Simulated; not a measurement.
**Geometry relaxation, with input and output: AlN (part 1 of 3)**

The run: geometry relaxation of AlN (P1, 36 atoms in the cell). Method and program: DFT PBE, scalar-relativistic, plane waves, PAW, no spin polarisation.

The structure derives from a Materials Project entry. It belongs to a series of runs on one base structure; here: the perfect supercell shaken and relaxed.

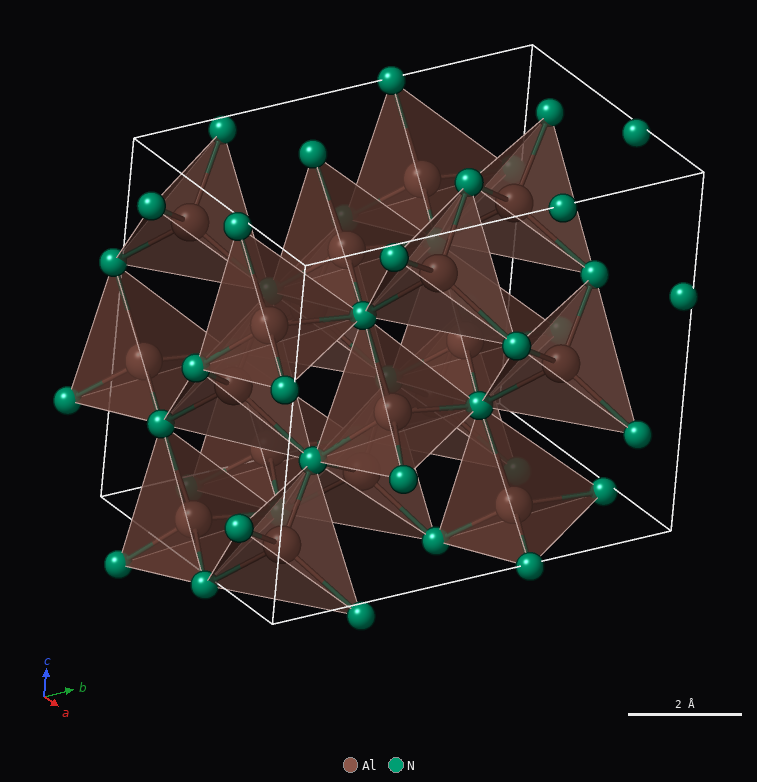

*The starting structure (polyhedral view of the cell of the calculation, set on other vectors, seen slightly off an axis; polyhedra are completed across the faces of the cell).*

### Input file
```yaml
crystal:
  lattice:
    - [-4.6953054928, -2.7108358902, 5.0180193525]
    - [4.6953054928, -2.7108358902, 5.0180193525]
    - [0.0, 5.4216717804, 5.0180193525]
  atoms:
    - { symbol: Al, position: [0.6108188158, 0.6110804257, 0.2740202271] }
    - { symbol: Al, position: [0.6081780934, 0.2842706449, 0.611075972] }
    - { symbol: Al, position: [0.2780729862, 0.9436890193, 0.281786998] }
    - { symbol: Al, position: [0.9503235979, 0.2734711942, 0.2759451578] }
    - { symbol: Al, position: [0.2890879362, 0.6037805037, 0.6077579441] }
    - { symbol: Al, position: [0.6093251674, 0.940160779, 0.9450696364] }
    - { symbol: Al, position: [0.2776308125, 0.2806836308, 0.9546800955] }
    - { symbol: Al, position: [0.9503122725, 0.940280074, 0.6132897002] }
    - { symbol: Al, position: [0.9359133107, 0.6209581415, 0.944700162] }
    - { symbol: Al, position: [0.8952907901, 0.5551357713, 0.5600780765] }
    - { symbol: Al, position: [0.888879053, 0.224482509, 0.8867650921] }
    - { symbol: Al, position: [0.5563814632, 0.9061764107, 0.5500373407] }
    - { symbol: Al, position: [0.2151531443, 0.2268568268, 0.5580468934] }
    - { symbol: Al, position: [0.5442915765, 0.5588504101, 0.8912478673] }
    - { symbol: Al, position: [0.891572647, 0.8823587892, 0.2209956326] }
    - { symbol: Al, position: [0.5524449097, 0.2221888431, 0.2162784696] }
    - { symbol: Al, position: [0.223714072, 0.8820355071, 0.8859922811] }
    - { symbol: Al, position: [0.2190893182, 0.5541891548, 0.2255361867] }
    - { symbol: "N", position: [0.737263459, 0.7397863926, 0.4031468651] }
    - { symbol: "N", position: [0.7481892878, 0.3952490879, 0.7499082994] }
    - { symbol: "N", position: [0.4061096028, 0.0706616148, 0.4037570943] }
    - { symbol: "N", position: [0.0691354416, 0.3980881188, 0.4090623872] }
    - { symbol: "N", position: [0.4113233288, 0.7383387629, 0.7330935457] }
    - { symbol: "N", position: [0.7451011579, 0.0616763432, 0.0654056199] }
    - { symbol: "N", position: [0.4075746403, 0.4090694091, 0.0677204432] }
    - { symbol: "N", position: [0.0739778895, 0.0720512955, 0.7385804248] }
    - { symbol: "N", position: [0.0631597152, 0.7357855889, 0.0787191137] }
    - { symbol: "N", position: [0.6761886911, 0.3483472896, 0.3472484402] }
    - { symbol: "N", position: [0.692148959, 0.0125866976, 0.6805999687] }
    - { symbol: "N", position: [0.3476715548, 0.6871016694, 0.3469492031] }
    - { symbol: "N", position: [0.0181528871, 0.010264231, 0.3455270637] }
    - { symbol: "N", position: [0.3577104421, 0.347031797, 0.6807930499] }
    - { symbol: "N", position: [0.6831991048, 0.6886170003, 0.0161731778] }
    - { symbol: "N", position: [0.3455668605, 0.0157088641, 0.0150499643] }
    - { symbol: "N", position: [0.0078426619, 0.6896450175, 0.684636657] }
    - { symbol: "N", position: [0.0157535912, 0.3541940387, 0.0124445171] }
basis:
  ecutwfc: 420
  xc_grid: 2
kpoints:
  mp_grid: { grid: [2, 2, 2], shift: [0.5, 0.5, 0.5] }
hamiltonian:
  xc: pbe
scf:
  occupations: { method: gaussian, width: 0.02 }
output:
  forces: true
  stress: false
  eigenvalues: true
relax:
  adjacent_minimum: "off"
  f_tol: 0.03
  max_steps: 25
```

Command:
```bash
dft run input.yaml --threads 8 --pin off --max-ram 16384MiB --backend cpu --events-out ev --progress --plain --runs-dir out
```

### Log
```
Engine: dft, aarch64-unknown-linux-gnu
Pseudopotentials: kind: paw
Pseudopotential: Al, paw, valence charge 3, recommended cutoff 420 eV (normal), Al.paw
Pseudopotential: N, paw, valence charge 5, recommended cutoff 420 eV (normal), N.paw
Functional definition: PBE
  parameter kappa = 0.804
  parameter beta = 0.06672455060314922
  exchange = pbe_x(kappa = kappa, mu = beta*pi^2/3)
  correlation = pbe_c(beta = beta)
Crystal: 36 atoms, lattice volume = 383.222 Å³
Basis set: ecut = 420 eV, 7511 PW (Γ), exchange–correlation on 100×100×100 points (8 copies of the dense FFT grid, shifted against one another)
Bands: 108, of which v1, the nominal top of the filled ones, is band 72 counted from 1 (71 counted from 0)
Symmetry: 1 space group operations
Space group: P1 (ITA 1), of the structure as read, at distance tolerance 7.3e-5 Å
k-points: 4 of 8 (time reversal used)
Non-local potential: Al, projectors of the file, l = 0: 2, l = 1: 2, l = 2: 1
Non-local potential: N, projectors of the file, l = 0: 2, l = 1: 2, l = 2: 1
PAW form: soft (Blöchl's): semilocal exchange-correlation on the pseudo side does not see the compensation charge
PAW one-centre angular grid: Al, 110 points (default); XC on 64 Gauss nodes
PAW one-centre angular grid: N, 110 points (default); XC on 64 Gauss nodes
Initial density: superposition of atomic densities (neutral atoms: chi_scale 0, normalization atom), corrected by the library's trained network
Initial wavefunctions: pseudopotential atomic-orbital guess
Functional: x = pbe(κ = 0.804, μ = 0.2195149727645171), c = pbe(β = 0.06672455060314922)
SCF iter   1: F=—  HF=-16635.197483 eV  |F-HF|=—  |Δ(HF+E_count)|=         —  Δρ=9.82e-4  dr2=3.64e-3  ethr=1.77e-3  ⟨swp⟩=6.0  Hψ=1900  notcnv=0  defer=74
preconditioner: auto → Resta (q_TF=auto, 2.318 Å⁻¹)  ε∞=4.1  [insulator: Δε(μ)=4.989 eV  Ē_g=12.946 eV  σ=0.020 eV  W_gap=1.00  n_scr=86 (ndim 8)  ℏωp=22.8 eV  f_vac=0.000  D(μ)=0.00/eV (n_scr^D=0)  ε∞_Penn≈4.1]
SCF iter   2: F=—  HF=-16635.197217 eV  |F-HF|=—  |Δ(HF+E_count)|=   2.66e-4  Δρ=5.28e-4  dr2=8.37e-4  ethr=2.53e-6  ⟨swp⟩=2.0  Hψ=733  notcnv=0  defer=107
SCF iter   3: F=—  HF=-16635.197975 eV  |F-HF|=—  |Δ(HF+E_count)|=   7.57e-4  Δρ=1.89e-4  dr2=1.36e-4  ethr=5.81e-7  ⟨swp⟩=2.0  Hψ=538  notcnv=0  defer=107
iter 4 did not close the SCF: its close was put off for the readings that it lacked (scf_convergence_deferred on its scf_iter line)
SCF iter   4: F=-16635.197980 eV  HF=-16635.197978 eV  |F-HF|=1.76e-6  |Δ(HF+E_count)|=   3.40e-6  Δρ=4.52e-5  dr2=5.68e-6  ethr=9.43e-8  ⟨swp⟩=2.0  Hψ=542  notcnv=0  defer=107
iter 5 did not close the SCF: its close was put off for the readings that it lacked (scf_convergence_deferred on its scf_iter line)
SCF iter   5: F=-16635.197981 eV  HF=-16635.197981 eV  |F-HF|=1.31e-7  |Δ(HF+E_count)|=   2.41e-6  Δρ=1.20e-5  dr2=5.43e-7  ethr=3.94e-9  ⟨swp⟩=2.5  Hψ=662  notcnv=0  defer=107
SCF iter   6: F=-16635.197981 eV  HF=-16635.197981 eV  |F-HF|=7.59e-8  |Δ(HF+E_count)|=   2.74e-7  Δρ=6.08e-6  dr2=1.38e-7  ethr=3.77e-10  ⟨swp⟩=13.0  Hψ=2331  notcnv=0
SCF 1 converged in 6 iterations: F = -16635.197981 eV  dr2 = 1.38e-7
  greatest PAW one-centre occupation: 0.790 electrons in one spin orbital (limit 2), on the N atom at site 24 (counted from 0), in its partial waves of l = 0
relax step   1: F+E_penalty+E_count = -16635.19798070 eV  Δ(F+E_penalty+E_count) = +0.000e0 eV  max|allowed force component| = 2.889e0 eV/Å  Δτ_max = 0.0000 Å  (6 SCF iters, dr2 threshold 2.25e-5 eV, accepted)
Initial density: handed on by an earlier stage of this run
Initial wavefunctions: those handed on with the density
iter 1 solved again at ethr=1.38e-4 eV; its pass at ethr=3.10e-3 eV (dr2=1.98e-1 eV) is discarded
SCF iter   1: F=—  HF=-16636.200857 eV  |F-HF|=—  |Δ(HF+E_count)|=         —  Δρ=6.09e-3  dr2=2.00e-1  ethr=1.38e-4  ⟨swp⟩=1.2  Hψ=1524  notcnv=0  defer=119
preconditioner: auto → Resta (q_TF=auto, 2.318 Å⁻¹)  ε∞=4.1  [insulator: Δε(μ)=5.158 eV  Ē_g=12.972 eV  σ=0.020 eV  W_gap=1.00  n_scr=86 (ndim 8)  ℏωp=22.8 eV  f_vac=0.000  D(μ)=0.00/eV (n_scr^D=0)  ε∞_Penn≈4.1]
SCF iter   2: F=—  HF=-16636.150756 eV  |F-HF|=—  |Δ(HF+E_count)|=   5.01e-2  Δρ=2.91e-3  dr2=4.52e-2  ethr=1.38e-4  ⟨swp⟩=3.0  Hψ=556  notcnv=0  defer=119
SCF iter   3: F=—  HF=-16636.139005 eV  |F-HF|=—  |Δ(HF+E_count)|=   1.18e-2  Δρ=1.22e-3  dr2=5.42e-3  ethr=3.14e-5  ⟨swp⟩=2.0  Hψ=597  notcnv=0  defer=119
SCF iter   4: F=—  HF=-16636.137924 eV  |F-HF|=—  |Δ(HF+E_count)|=   1.08e-3  Δρ=2.94e-4  dr2=3.28e-4  ethr=3.77e-6  ⟨swp⟩=2.2  Hψ=600  notcnv=0  defer=119
SCF iter   5: F=-16636.137918 eV  HF=-16636.137924 eV  |F-HF|=5.70e-6  |Δ(HF+E_count)|=   1.08e-7  Δρ=5.88e-5  dr2=1.44e-5  ethr=6.94e-8  ⟨swp⟩=14.5  Hψ=2387  notcnv=0
SCF 2 converged in 5 iterations: F = -16636.137918 eV  dr2 = 1.44e-5
  greatest PAW one-centre occupation: 0.788 electrons in one spin orbital (limit 2), on the N atom at site 32 (counted from 0), in its partial waves of l = 0
relax step   2: F+E_penalty+E_count = -16636.13791802 eV  Δ(F+E_penalty+E_count) = -9.399e-1 eV  max|allowed force component| = 1.702e0 eV/Å  Δτ_max = 0.0753 Å  (5 SCF iters, dr2 threshold 1.00e-4 eV, accepted)
SCF iter   1: F=—  HF=-16636.645847 eV  |F-HF|=—  |Δ(HF+E_count)|=         —  Δρ=6.57e-3  dr2=2.27e-1  ethr=8.66e-4  ⟨swp⟩=4.0  Hψ=1057  notcnv=0  defer=119
preconditioner: auto → Resta (q_TF=auto, 2.318 Å⁻¹)  ε∞=4.1  [insulator: Δε(μ)=5.212 eV  Ē_g=12.982 eV  σ=0.020 eV  W_gap=1.00  n_scr=86 (ndim 8)  ℏωp=22.8 eV  f_vac=0.000  D(μ)=0.00/eV (n_scr^D=0)  ε∞_Penn≈4.1]
SCF iter   2: F=—  HF=-16636.579042 eV  |F-HF|=—  |Δ(HF+E_count)|=   6.68e-2  Δρ=2.95e-3  dr2=4.59e-2  ethr=1.58e-4  ⟨swp⟩=3.0  Hψ=735  notcnv=0  defer=119
SCF iter   3: F=—  HF=-16636.564200 eV  |F-HF|=—  |Δ(HF+E_count)|=   1.48e-2  Δρ=1.07e-3  dr2=3.95e-3  ethr=3.19e-5  ⟨swp⟩=2.0  Hψ=554  notcnv=0  defer=119
SCF iter   4: F=—  HF=-16636.563373 eV  |F-HF|=—  |Δ(HF+E_count)|=   8.26e-4  Δρ=2.88e-4  dr2=2.44e-4  ethr=2.74e-6  ⟨swp⟩=2.2  Hψ=580  notcnv=0  defer=119
SCF iter   5: F=-16636.563378 eV  HF=-16636.563381 eV  |F-HF|=2.59e-6  |Δ(HF+E_count)|=   7.69e-6  Δρ=4.68e-5  dr2=9.54e-6  ethr=6.94e-8  ⟨swp⟩=14.8  Hψ=2343  notcnv=0
SCF 3 converged in 5 iterations: F = -16636.563378 eV  dr2 = 9.54e-6
  greatest PAW one-centre occupation: 0.787 electrons in one spin orbital (limit 2), on the N atom at site 29 (counted from 0), in its partial waves of l = 0
relax step   3: F+E_penalty+E_count = -16636.56337842 eV  Δ(F+E_penalty+E_count) = -4.255e-1 eV  max|allowed force component| = 3.220e-2 eV/Å  Δτ_max = 0.0633 Å  (5 SCF iters, dr2 threshold 1.00e-4 eV, accepted)
iter 1 solved again at ethr=6.69e-9 eV; its pass at ethr=3.10e-3 eV (dr2=9.63e-6 eV) is discarded
SCF iter   1: F=—  HF=-16636.563580 eV  |F-HF|=—  |Δ(HF+E_count)|=         —  Δρ=4.75e-5  dr2=9.67e-6  ethr=6.69e-9  ⟨swp⟩=1.0  Hψ=1032  notcnv=0
preconditioner: auto → Resta (q_TF=auto, 2.318 Å⁻¹)  ε∞=4.1  [insulator: Δε(μ)=5.216 eV  Ē_g=12.981 eV  σ=0.020 eV  W_gap=1.00  n_scr=86 (ndim 8)  ℏωp=22.8 eV  f_vac=0.000  D(μ)=0.00/eV (n_scr^D=0)  ε∞_Penn≈4.1]
SCF iter   2: F=—  HF=-16636.563381 eV  |F-HF|=—  |Δ(HF+E_count)|=   1.99e-4  Δρ=2.35e-5  dr2=2.62e-6  ethr=6.69e-9  ⟨swp⟩=2.0  Hψ=601  notcnv=0
SCF iter   3: F=—  HF=-16636.563382 eV  |F-HF|=—  |Δ(HF+E_count)|=   5.76e-7  Δρ=1.22e-5  dr2=7.60e-7  ethr=1.82e-9  ⟨swp⟩=2.0  Hψ=562  notcnv=0
SCF iter   4: F=-16636.563382 eV  HF=-16636.563382 eV  |F-HF|=1.08e-8  |Δ(HF+E_count)|=   2.15e-7  Δρ=2.56e-6  dr2=2.32e-8  ethr=6.94e-11  ⟨swp⟩=4.2  Hψ=1579  notcnv=0
SCF 4 converged in 4 iterations: F = -16636.563382 eV  dr2 = 2.32e-8
  greatest PAW one-centre occupation: 0.787 electrons in one spin orbital (limit 2), on the N atom at site 19 (counted from 0), in its partial waves of l = 0
relax step   4: F+E_penalty+E_count = -16636.56338182 eV  Δ(F+E_penalty+E_count) = -3.404e-6 eV  max|allowed force component| = 3.219e-2 eV/Å  Δτ_max = 0.0000 Å  (4 SCF iters, accepted)
SCF iter   1: F=—  HF=-16636.563433 eV  |F-HF|=—  |Δ(HF+E_count)|=         —  Δρ=1.11e-4  dr2=5.42e-5  ethr=5.35e-7  ⟨swp⟩=2.5  Hψ=839  notcnv=0  defer=100
preconditioner: auto → Resta (q_TF=auto, 2.318 Å⁻¹)  ε∞=4.1  [insulator: Δε(μ)=5.217 eV  Ē_g=12.981 eV  σ=0.020 eV  W_gap=1.00  n_scr=86 (ndim 8)  ℏωp=22.8 eV  f_vac=0.000  D(μ)=0.00/eV (n_scr^D=0)  ε∞_Penn≈4.1]
SCF iter   2: F=—  HF=-16636.563509 eV  |F-HF|=—  |Δ(HF+E_count)|=   7.68e-5  Δρ=5.33e-5  dr2=1.27e-5  ethr=3.77e-8  ⟨swp⟩=2.8  Hψ=844  notcnv=0  defer=100
SCF iter   3: F=—  HF=-16636.563505 eV  |F-HF|=—  |Δ(HF+E_count)|=   4.35e-6  Δρ=1.58e-5  dr2=8.25e-7  ethr=8.84e-9  ⟨swp⟩=2.0  Hψ=565  notcnv=0  defer=100
SCF iter   4: F=-16636.563505 eV  HF=-16636.563505 eV  |F-HF|=1.23e-8  |Δ(HF+E_count)|=   1.54e-7  Δρ=5.00e-6  dr2=6.68e-8  ethr=6.94e-11  ⟨swp⟩=8.5  Hψ=1989  notcnv=0
SCF 5 converged in 4 iterations: F = -16636.563505 eV  dr2 = 6.68e-8
relax step   5: F+E_penalty+E_count = -16636.56350485 eV  Δ(F+E_penalty+E_count) = -1.230e-4 eV  max|allowed force component| = 9.720e-4 eV/Å  Δτ_max = 0.0015 Å  (4 SCF iters, accepted)
```

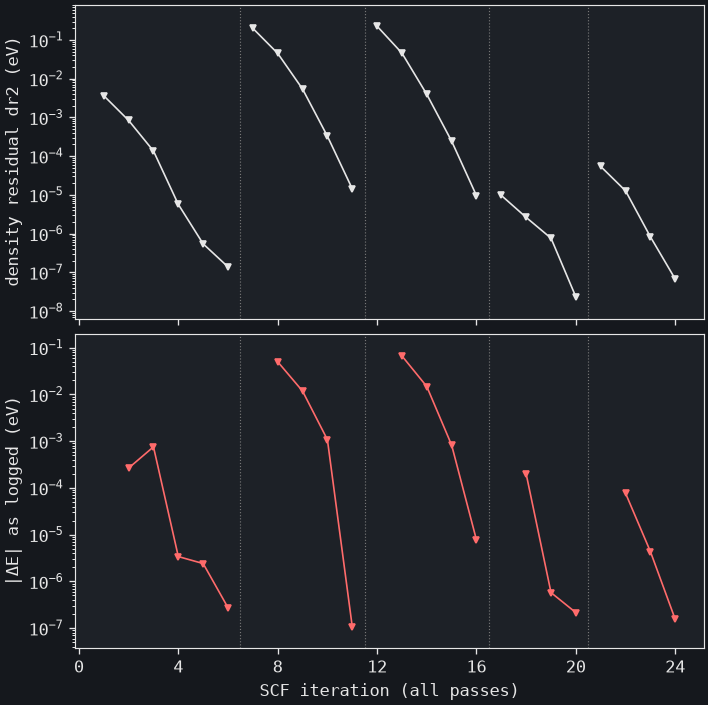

*Convergence of the self-consistent field: density residual dr2 and size of the energy change against the SCF iteration. The dotted lines part the SCF passes of the relaxation: geometry steps, rejected trials and re-solves on a re-selected basis.*

The 5 passes take 4 to 6 iterations each, 24 in all.

Time and hardware: the PBE relaxation behind this (36 atoms in its input) took 17 s (wall time) on 8 threads of Arm Neoverse V1, with a peak memory of 0.95 GiB. The host was shared with other jobs. The program was a development build.
